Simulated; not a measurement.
# CaTiO3 (Perovskite): converging the G0W0 gap

Wanted: a G0W0 gap for CaTiO3 (Perovskite) that is converged in bands and cutoff, or an estimate of the limit.

Method: G0W0 on LDA, plane waves, PAW.

### Step 1. Set-up

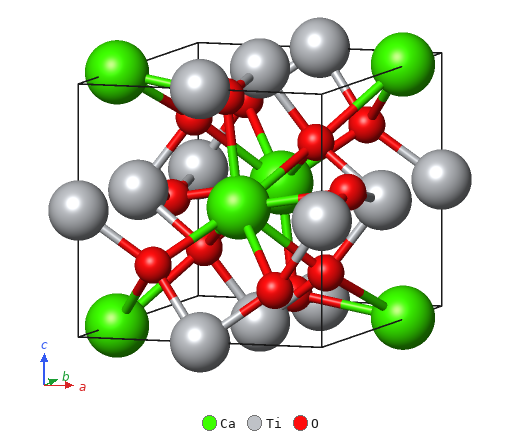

The starting structure, seen slightly off an axis (calcium green, titanium light grey, oxygen red). Some periodic images of atoms are drawn too.

The cell and positions come from the Crystallography Open Database and are kept as given unless a step says otherwise. The default PAW set here is soft_2. Its files were made with PBE.

### Step 2. 153 empty bands, screening to 45 eV

Now the one-shot GW correction: screening in the RPA, then the self-energy of the levels asked for.

input.yaml reads:

```yaml
crystal:
  lattice:
    - [5.44, 0.0, 0.0]
    - [0.0, 7.639, 0.0]
    - [0.0, 0.0, 5.38]
  atoms:
    - { symbol: Ca, position: [0.0356, 0.25, 0.00648] }
    - { symbol: Ca, position: [0.9644, 0.75, 0.99352] }
    - { symbol: Ca, position: [0.4644, 0.75, 0.50648] }
    - { symbol: Ca, position: [0.5356, 0.25, 0.49352] }
    - { symbol: Ti, position: [0.5, 0.0, 0.0] }
    - { symbol: Ti, position: [0.5, 0.5, 0.0] }
    - { symbol: Ti, position: [0.0, 0.0, 0.5] }
    - { symbol: Ti, position: [0.0, 0.5, 0.5] }
    - { symbol: O, position: [0.9839, 0.25, 0.5711] }
    - { symbol: O, position: [0.0161, 0.75, 0.4289] }
    - { symbol: O, position: [0.5161, 0.75, 0.0711] }
    - { symbol: O, position: [0.4839, 0.25, 0.9289] }
    - { symbol: O, position: [0.2888, 0.0373, 0.2897] }
    - { symbol: O, position: [0.7112, 0.5373, 0.7103] }
    - { symbol: O, position: [0.2112, 0.9627, 0.7897] }
    - { symbol: O, position: [0.7888, 0.4627, 0.2103] }
    - { symbol: O, position: [0.7112, 0.9627, 0.7103] }
    - { symbol: O, position: [0.2888, 0.4627, 0.2897] }
    - { symbol: O, position: [0.7888, 0.0373, 0.2103] }
    - { symbol: O, position: [0.2112, 0.5373, 0.7897] }
kpoints:
  mp_grid: { grid: [4, 2, 4] }
hamiltonian:
  xc: lda
scf:
  occupations: { method: fixed }
gw:
  n_empty_bands: 153
  ecut_chi: 45
  qp_bands: [v4, c4]
  qp_kpoints: band_edges
  screening: { model: contour_deformation }
```

Launch:

```
> dft run input.yaml --threads 8 --pin off --max-ram 55296MiB --backend cuda --events-out ev --progress --plain --runs-dir out --devices 1 --max-vram 24GiB
```

Numbers of over 12 decimals in the logs are rounded to 6 here.

The log of the run:

```text
GPUs: using 1 of 1 available (devices: 1).
Engine: dft, x86_64-unknown-linux-gnu
Pseudopotentials: kind: paw
Pseudopotential: Ca, paw, valence charge 10, recommended cutoff 420 eV (normal), Ca.paw
Pseudopotential: Ti, paw, valence charge 12, recommended cutoff 420 eV (normal), Ti.paw
Pseudopotential: O, paw, valence charge 6, recommended cutoff 420 eV (normal), O.paw
Functional definition: SPW92
  exchange = slater_x
  correlation = pw_c
concurrent solve slots: 6 of 8 are kept, ahead of what memory takes: no pass of the eigensolver takes more rounds on 6
device memory: the entry about to start is reckoned to put 8.4 GiB on a device that reports 78.6 GiB free (of which the cap on the GPU budget leaves the run 24.0 GiB)
GPU FFT provider: cuFFT
GPU libraries: cuBLAS 13.8.2, cuFFT 12.4.0, cuSOLVER 12.3.4
Crystal: 20 atoms, lattice volume = 223.572 Å³
Basis set: ecut = 420 eV, 4351 PW (Γ)
Bands: 100, of which v1, the nominal top of the filled ones, is band 80 counted from 1 (79 counted from 0)
Symmetry: 8 space group operations
Space group: Pnma (ITA 62), of the structure as read, at distance tolerance 6.1e-5 Å
k-points: 18 of 32
Non-local potential: Ca, projectors of the file, l = 0: 3, l = 1: 2, l = 2: 2
Non-local potential: Ti, projectors of the file, l = 0: 3, l = 1: 2, l = 2: 3, l = 3: 1
Non-local potential: O, projectors of the file, l = 0: 2, l = 1: 2, l = 2: 1
PAW form: soft (Blöchl's): semilocal exchange-correlation on the pseudo side does not see the compensation charge
PAW frozen core: Ca, regenerated for the run's functional, and the local potential with it (the file was generated under x = pbe(κ = 0.804, μ = 0.219515), c = pbe(β = 0.066725))
PAW frozen core: Ti, regenerated for the run's functional, and the local potential with it (the file was generated under x = pbe(κ = 0.804, μ = 0.219515), c = pbe(β = 0.066725))
PAW frozen core: O, regenerated for the run's functional, and the local potential with it (the file was generated under x = pbe(κ = 0.804, μ = 0.219515), c = pbe(β = 0.066725))
PAW one-centre angular grid: Ca, 110 points (default); XC on 64 Gauss nodes
PAW one-centre angular grid: Ti, 590 points (default); XC on 64 Gauss nodes
PAW one-centre angular grid: O, 110 points (default); XC on 64 Gauss nodes
Initial density: superposition of atomic densities (neutral atoms: chi_scale 0, normalization atom), corrected by the library's trained network
Initial wavefunctions: pseudopotential atomic-orbital guess
GPU buffer pool allocated for 77760 grid points (all kernels)
GPU transforms: local potential and band sums: pruned to the plane-wave sphere, on 40×54×36
Functional: x = slater, c = lda
SCF iter   1: F=—  HF=-23590.719344 eV  |F-HF|=—  |Δ(HF+E_count)|=         —  Δρ=2.01e-2  dr2=8.55e-1  ethr=1.77e-3  ⟨swp⟩=4.1  Hψ=6317  notcnv=0  defer=286
preconditioner: auto → Resta (q_TF=auto, 2.580 Å⁻¹)  ε∞=5.5  [insulator: Δε(μ)=2.080 eV  Ē_g=12.839 eV  n_scr=58 (ndim 8)  ℏωp=27.2 eV  f_vac=0.000  ε∞_Penn≈5.5]
SCF iter   2: F=—  HF=-23590.570433 eV  |F-HF|=—  |Δ(HF+E_count)|=   1.49e-1  Δρ=1.03e-2  dr2=1.87e-1  ethr=5.34e-4  ⟨swp⟩=2.0  Hψ=2827  notcnv=0  defer=286
SCF iter   3: F=—  HF=-23590.534095 eV  |F-HF|=—  |Δ(HF+E_count)|=   3.63e-2  Δρ=3.18e-3  dr2=1.64e-2  ethr=1.17e-4  ⟨swp⟩=2.1  Hψ=2261  notcnv=0  defer=286
SCF iter   4: F=—  HF=-23590.529639 eV  |F-HF|=—  |Δ(HF+E_count)|=   4.46e-3  Δρ=8.16e-4  dr2=1.05e-3  ethr=1.02e-5  ⟨swp⟩=2.3  Hψ=2464  notcnv=0  defer=317
SCF iter   5: F=—  HF=-23590.529467 eV  |F-HF|=—  |Δ(HF+E_count)|=   1.72e-4  Δρ=1.19e-4  dr2=2.67e-5  ethr=6.55e-7  ⟨swp⟩=2.3  Hψ=2488  notcnv=0  defer=258
SCF iter   6: F=—  HF=-23590.529474 eV  |F-HF|=—  |Δ(HF+E_count)|=   7.11e-6  Δρ=8.34e-5  dr2=1.28e-5  ethr=1.67e-8  ⟨swp⟩=2.0  Hψ=2489  notcnv=0  defer=255
SCF iter   7: F=—  HF=-23590.529472 eV  |F-HF|=—  |Δ(HF+E_count)|=   2.20e-6  Δρ=2.42e-5  dr2=1.12e-6  ethr=7.98e-9  ⟨swp⟩=2.0  Hψ=2385  notcnv=0  defer=255
SCF iter   8: F=-23590.529472 eV  HF=-23590.529472 eV  |F-HF|=2.44e-8  |Δ(HF+E_count)|=   1.34e-7  Δρ=4.55e-6  dr2=5.69e-8  ethr=6.25e-11  ⟨swp⟩=11.4  Hψ=8095  notcnv=0
SCF 1 converged in 8 iterations: F = -23590.529472 eV  dr2 = 5.69e-8
  greatest PAW one-centre occupation: 0.999 electrons in one spin orbital (limit 2), on the Ti atom at site 7 (counted from 0), in its partial waves of l = 0
concurrent solve slots: 6 of 8 are kept, ahead of what memory takes: no pass of the eigensolver takes more rounds on 6
device memory: the entry about to start is reckoned to put 10.6 GiB (of the 10.8 GiB reckoned in all, the device holds 0.2 GiB already) on a device that reports 78.4 GiB free (of which the cap on the GPU budget leaves the run 23.9 GiB)
NSCF: frozen V_eff on 18 k-points
the band table was solved once the SCF had ended and its energy, with any forces and stress, was formed, with the checks that follow a solve (6713 applications of the Hamiltonian). They found nothing against the state; the energy, forces and stress were not computed again (output.eigenvalues in the input reference)
concurrent solve slots: 6 of 8 are kept, ahead of what memory takes: no pass of the eigensolver takes more rounds on 6
[...]
`?` marks the rows in doubt; gw_qp.tsv's column doubts and the gw_qp event give each row's grounds
    ik  band        ε_KS         Σx   Σc(E_QP)       V_xc       Z   E_QP_lin       E_QP  E_QP is
     0    77      8.5844   -26.1137     4.8476   -21.4714  0.7381     8.7890     8.7897  root
     0    78      8.6160   -25.7956     5.0606   -20.8677  0.7275     8.7484     8.7488  root
     0    79      8.6427   -26.1834     4.8549   -21.5288  0.7378     8.8423     8.8430  root
     0    80      8.6688   -26.1982     4.8410   -21.5714  0.7389     8.8822     8.8830  root
     0    81     11.0024   -12.8215    -6.0355   -21.0382  0.7447    13.3271    13.1836  root ?
     0    82     11.0094   -13.2284    -5.8196   -21.1955  0.7437    13.2893    13.1569  root ?
     0    83     11.0906   -13.0603    -5.9697   -21.1934  0.7428    13.3927    13.2540  root ?
     0    84     11.2290   -13.1644    -6.2763   -21.6359  0.7372    13.5841    13.4242  root ?
     1    77      8.4735   -25.4605     4.9814   -20.6177  0.7283     8.6117     8.6121  root
     1    78      8.5109   -25.3759     4.9265   -20.5951  0.7290     8.6562     8.6567  root
     1    79      8.5138   -25.3684     4.9218   -20.5956  0.7304     8.6623     8.6628  root
     1    80      8.5848   -25.8604     5.0461   -20.9505  0.7292     8.7206     8.7210  root
     1    81     11.3194   -13.4133    -5.9191   -21.4822  0.7388    13.6103    13.4692  root ?
     1    82     11.3624   -13.7078    -5.7632   -21.5844  0.7374    13.6090    13.4757  root ?
     1    83     11.5250   -13.4265    -5.9863   -21.5507  0.7359    13.8025    13.6628  root ?
     1    84     11.6407   -13.7106    -6.2007   -22.0770  0.7301    13.9606    13.8064  root ?
     2    77      8.2450   -25.2372     4.9868   -20.3679  0.7247     8.3622     8.3625  root
     2    78      8.2450   -25.2372     4.9868   -20.3679  0.7247     8.3622     8.3625  root
     2    79      8.3980   -25.3746     4.9255   -20.5816  0.7278     8.5302     8.5305  root
     2    80      8.3980   -25.3746     4.9255   -20.5816  0.7278     8.5302     8.5305  root
     2    81     11.9601   -14.0703    -6.1162   -22.3252  0.7250    14.2544    14.0988  root ?
     2    82     11.9601   -14.0703    -6.1162   -22.3252  0.7250    14.2544    14.0988  root ?
     2    83     11.9960   -14.3876    -5.9577   -22.4489  0.7236    14.2474    14.0996  root ?
     2    84     11.9960   -14.3876    -5.9577   -22.4489  0.7236    14.2474    14.0996  root ?
     3    77      8.4736   -25.9382     4.8600   -21.2734  0.7351     8.6681     8.6688  root
     3    78      8.4736   -25.9382     4.8600   -21.2734  0.7351     8.6681     8.6688  root
     3    79      8.5644   -25.5871     4.9767   -20.7696  0.7295     8.7231     8.7236  root
     3    80      8.5644   -25.5871     4.9767   -20.7696  0.7295     8.7231     8.7236  root
     3    81     11.1307   -13.1096    -6.1054   -21.3966  0.7406    13.4601    13.3122  root ?
     3    82     11.1307   -13.1096    -6.1054   -21.3966  0.7406    13.4601    13.3122  root ?
     3    83     11.8987   -14.0386    -5.9555   -22.1129  0.7282    14.1655    14.0174  root ?
     3    84     11.8987   -14.0386    -5.9555   -22.1129  0.7282    14.1655    14.0174  root ?
     4    77      8.3732   -25.4078     4.8944   -20.6699  0.7293     8.5293     8.5297  root
     4    78      8.3732   -25.4078     4.8944   -20.6699  0.7293     8.5293     8.5297  root
     4    79      8.5262   -25.5421     4.9739   -20.7108  0.7291     8.6684     8.6688  root
     4    80      8.5262   -25.5421     4.9739   -20.7108  0.7291     8.6684     8.6688  root
     4    81     11.5802   -13.6041    -6.0545   -21.8063  0.7333    13.8730    13.7279  root ?
     4    82     11.5802   -13.6041    -6.0545   -21.8063  0.7333    13.8730    13.7279  root ?
     4    83     12.0236   -13.8649    -6.1859   -22.1799  0.7253    14.3122    14.1526  root ?
     4    84     12.0236   -13.8649    -6.1859   -22.1799  0.7253    14.3122    14.1526  root ?
     5    77      8.3588   -25.2772     4.9198   -20.4982  0.7274     8.4991     8.4995  root
     5    78      8.3588   -25.2772     4.9198   -20.4982  0.7274     8.4991     8.4995  root
     5    79      8.4157   -25.4295     4.9399   -20.6194  0.7286     8.5451     8.5454  root
     5    80      8.4157   -25.4295     4.9399   -20.6194  0.7286     8.5451     8.5454  root
     5    81     12.3027   -13.6582    -6.3117   -22.0910  0.7220    14.5879    14.4238  root ?
     5    82     12.3027   -13.6582    -6.3117   -22.0910  0.7220    14.5879    14.4238  root ?
     5    83     12.3341   -13.7538    -6.5339   -22.4266  0.7176    14.6457    14.4729  root ?
     5    84     12.3341   -13.7538    -6.5339   -22.4266  0.7176    14.6457    14.4729  root ?
[...]
16    77      8.3378   -25.3775     4.9955   -20.4971  0.7262     8.4527     8.4529  root
    16    78      8.3378   -25.3775     4.9955   -20.4971  0.7262     8.4527     8.4529  root
    16    79      8.3378   -25.3775     4.9955   -20.4971  0.7262     8.4527     8.4529  root
    16    80      8.3378   -25.3775     4.9955   -20.4971  0.7262     8.4527     8.4529  root
    16    81     12.0977   -14.1087    -6.2088   -22.4456  0.7224    14.3901    14.2256  root ?
    16    82     12.0977   -14.1087    -6.2088   -22.4456  0.7224    14.3901    14.2256  root ?
    16    83     12.0977   -14.1087    -6.2088   -22.4456  0.7224    14.3901    14.2256  root ?
    16    84     12.0977   -14.1087    -6.2088   -22.4456  0.7224    14.3901    14.2256  root ?
    17    77      8.3373   -25.3215     4.9752   -20.4654  0.7261     8.4561     8.4564  root
    17    78      8.3373   -25.3215     4.9752   -20.4654  0.7261     8.4561     8.4564  root
    17    79      8.3373   -25.3215     4.9752   -20.4654  0.7261     8.4561     8.4564  root
    17    80      8.3373   -25.3215     4.9752   -20.4654  0.7261     8.4561     8.4564  root
    17    81     11.9942   -14.2726    -6.0903   -22.4927  0.7237    14.2811    14.1240  root ?
    17    82     11.9942   -14.2726    -6.0903   -22.4927  0.7237    14.2811    14.1240  root ?
    17    83     11.9942   -14.2726    -6.0903   -22.4927  0.7237    14.2811    14.1240  root ?
    17    84     11.9942   -14.2726    -6.0903   -22.4927  0.7237    14.2811    14.1240  root ?
[key lines of the parts left out:]
SCF converged after 8 iterations
Free energy (F): -23590.529472 eV
Fermi energy:    8.668757 eV
```

The job ended after 12 s (1 × NVIDIA H100 80GB HBM3 with 8 threads of AMD EPYC 7R13 (Zen 3), shared host; peak memory 1.6 GiB; 24 s of CPU time).

In the SCF lines HF is the Harris–Foulkes energy and dr2 the Hartree energy of the density residual, in eV; the loop may stop once dr2 is under the threshold and the program's other checks hold. Hψ counts applications of the Hamiltonian.

Numbers from this step:

```yaml
bands_summed: 233
rpa_eps_infinity_on_this_mesh_eigenvalues: 6.331, 6.447, 6.593
plane_waves_in_the_screening_matrix: 145
q_points_in_the_mesh: 32
g0w0_gap_on_the_mesh: 4.274 eV
k_of_the_valence_top: 0, 0, 0
k_of_the_conduction_bottom: 0, 0, 0
starting_gap_on_the_mesh: 2.334 eV
z_at_the_valence_top: 0.7389
z_at_the_conduction_bottom: 0.7437
least_direct_g0w0_gap_on_the_computed_points: 4.274 eV
```

The gap on the mesh goes from 2.33 eV to 4.27 eV, a correction of +1.94 eV. The program marks an edge row as in doubt. Between the two edge states, bare exchange in place of the xc potential would open the gap by 12.59 eV, and correlation takes back 10.66 eV.

### Step 3. 433 empty bands, screening to 90 eV

Another rung: the empty bands reach about as high as the screening cutoff, so the two stay in balance.

Changes to input.yaml since step 2:

```diff
@@ -33,4 +33,4 @@
 gw:
-  n_empty_bands: 153
-  ecut_chi: 45
+  n_empty_bands: 433
+  ecut_chi: 90
   qp_bands: [v4, c4]
```

The log of the run:

```text
GPUs: using 1 of 1 available (devices: 1).
[...]
GPU FFT provider: cuFFT
GPU libraries: cuBLAS 13.8.2, cuFFT 12.4.0, cuSOLVER 12.3.4
Crystal: 20 atoms, lattice volume = 223.572 Å³
Basis set: ecut = 420 eV, 4351 PW (Γ)
Bands: 100, of which v1, the nominal top of the filled ones, is band 80 counted from 1 (79 counted from 0)
Symmetry: 8 space group operations
[...]
k-points: 18 of 32
[...]
GPU buffer pool allocated for 77760 grid points (all kernels)
[...]
SCF iter   1: F=—  HF=-23590.719344 eV  |F-HF|=—  |Δ(HF+E_count)|=         —  Δρ=2.01e-2  dr2=8.55e-1  ethr=1.77e-3  ⟨swp⟩=4.1  Hψ=6317  notcnv=0  defer=286
[...]
SCF iter   8: F=-23590.529472 eV  HF=-23590.529472 eV  |F-HF|=2.44e-8  |Δ(HF+E_count)|=   1.34e-7  Δρ=4.55e-6  dr2=5.69e-8  ethr=6.25e-11  ⟨swp⟩=11.4  Hψ=8095  notcnv=0
SCF 1 converged in 8 iterations: F = -23590.529472 eV  dr2 = 5.69e-8
[...]
NSCF: frozen V_eff on 18 k-points
[...]
G₀W₀ screening: q 1/18
[... further progress lines ...]
SCF converged after 8 iterations
Free energy (F): -23590.529472 eV
[...]
Internal energy: -23590.529472 eV  (E = F + TS)
E sigma→0 (E₀):  -23590.529472 eV
Fermi energy:    8.668757 eV
[...]
--- Band table (eV; the first three rows and the last of 18) ---
  k-point 0: bands = [... 76 lower, 8.5844, 8.6160, 8.6427, 8.6688, 11.0024, 11.0094, 11.0906, 11.2290, ... 16 higher]
  k-point 1: bands = [... 76 lower, 8.4735, 8.5109, 8.5138, 8.5848, 11.3194, 11.3624, 11.5250, 11.6407, ... 16 higher]
  k-point 2: bands = [... 76 lower, 8.2450, 8.2450, 8.3980, 8.3980, 11.9601, 11.9601, 11.9960, 11.9960, ... 16 higher]
  k-point 17: bands = [... 76 lower, 8.3373, 8.3373, 8.3373, 8.3373, 11.9942, 11.9942, 11.9942, 11.9942, ... 16 higher]
[...]
0    77      8.5844   -26.1137     4.6235   -21.4714  0.7303     8.5657     8.5657  root
     0    78      8.6160   -25.7956     4.8630   -20.8677  0.7189     8.5511     8.5512  root
     0    79      8.6427   -26.1834     4.6365   -21.5288  0.7298     8.6246     8.6246  root
     0    80      8.6688   -26.1982     4.6160   -21.5714  0.7308     8.6580     8.6580  root
     0    81     11.0024   -12.8215    -6.4927   -21.0382  0.7385    12.7960    12.7264  root
     0    82     11.0094   -13.2284    -6.2791   -21.1955  0.7371    12.7623    12.6974  root
     0    83     11.0906   -13.0603    -6.4254   -21.1934  0.7363    12.8664    12.7982  root
     0    84     11.2290   -13.1644    -6.7309   -21.6359  0.7307    13.0459    12.9695  root
[...]
17    81     11.9942   -14.2726    -6.5368   -22.4927  0.7160    13.7590    13.6775  root
    17    82     11.9942   -14.2726    -6.5368   -22.4927  0.7160    13.7590    13.6775  root
    17    83     11.9942   -14.2726    -6.5368   -22.4927  0.7160    13.7590    13.6775  root
    17    84     11.9942   -14.2726    -6.5368   -22.4927  0.7160    13.7590    13.6775  root
```

Wall time 20 s (1 × NVIDIA H100 80GB HBM3 with 8 threads); peak memory 2.5 GiB; 48 s of CPU time.

Numbers from this step:

```
bands summed                                 : 513
RPA ε∞ on this mesh (eigenvalues)            : 6.289, 6.400, 6.546
plane waves in the screening matrix          : 427
q-points in the mesh                         : 32
G0W0 gap on the mesh                         : 4.039 eV
k of the valence top                         : 0, 0, 0
k of the conduction bottom                   : 0, 0, 0
starting gap on the mesh                     : 2.334 eV
Z at the valence top                         : 0.7308
Z at the conduction bottom                   : 0.7371
least direct G0W0 gap on the computed points : 4.039 eV
```

Against the run with 4×2×4 mesh, 153 empty bands, screening to 45 eV, the gap moves by −0.23 eV.

### Step 4. 932 empty bands, screening to 150 eV

Changes to input.yaml since step 3:

```diff
@@ -33,4 +33,4 @@
 gw:
-  n_empty_bands: 433
-  ecut_chi: 90
+  n_empty_bands: 932
+  ecut_chi: 150.0
   qp_bands: [v4, c4]
```

The log of the run:

```text
GPUs: using 1 of 1 available (devices: 1).
[...]
GPU FFT provider: cuFFT
GPU libraries: cuBLAS 13.8.2, cuFFT 12.4.0, cuSOLVER 12.3.4
Crystal: 20 atoms, lattice volume = 223.572 Å³
Basis set: ecut = 420 eV, 4351 PW (Γ)
Bands: 100, of which v1, the nominal top of the filled ones, is band 80 counted from 1 (79 counted from 0)
Symmetry: 8 space group operations
[...]
k-points: 18 of 32
[...]
0    84     11.2290   -13.1644    -6.9917   -21.6359  0.7272    12.7598    12.7087  root
[...]
17    81     11.9942   -14.2726    -6.8105   -22.4927  0.7119    13.4577    13.4038  root
    17    82     11.9942   -14.2726    -6.8105   -22.4927  0.7119    13.4577    13.4038  root
    17    83     11.9942   -14.2726    -6.8105   -22.4927  0.7119    13.4577    13.4038  root
    17    84     11.9942   -14.2726    -6.8105   -22.4927  0.7119    13.4577    13.4038  root
[key lines of the parts left out:]
SCF converged after 8 iterations
Free energy (F): -23590.529472 eV
Fermi energy:    8.668757 eV
```

Wall time 51 s (1 × NVIDIA H100 80GB HBM3 with 8 threads); peak memory 5.1 GiB; 2.1 min of CPU time.

This step gave:

```yaml
bands_summed: 1012
rpa_eps_infinity_on_this_mesh_eigenvalues: 6.215, 6.327, 6.471
plane_waves_in_the_screening_matrix: 923
g0w0_gap_on_the_mesh: 4.057 eV
k_of_the_valence_top: 0, 0, 0
k_of_the_conduction_bottom: 0, 0, 0
starting_gap_on_the_mesh: 2.334 eV
least_direct_g0w0_gap_on_the_computed_points: 4.057 eV
```

Against the run with 4×2×4 mesh, 433 empty bands, screening to 90 eV, the gap moves by +0.018 eV.

(Continued in part 2 of 2.)

[Paths, hosts, dates, memory and timing lines, banners, echoed tables and standing remarks are left out of the program output.]

[Logs are printed without paths, hosts, clocks, repeated set-up lines and the standing remarks that a program may print on its own settings, such as how far it seeks lower states.]

[Runs of the session that timed out or met a known fault of the program may be left out.]

[Cells called generated may have been cut or substituted from an entry of the Crystallography Open Database or the Materials Project.]

[Hosts, paths, dates, database ids (printed as entryN), source tags and the programs' standing remarks are cut or masked in the printed files.]
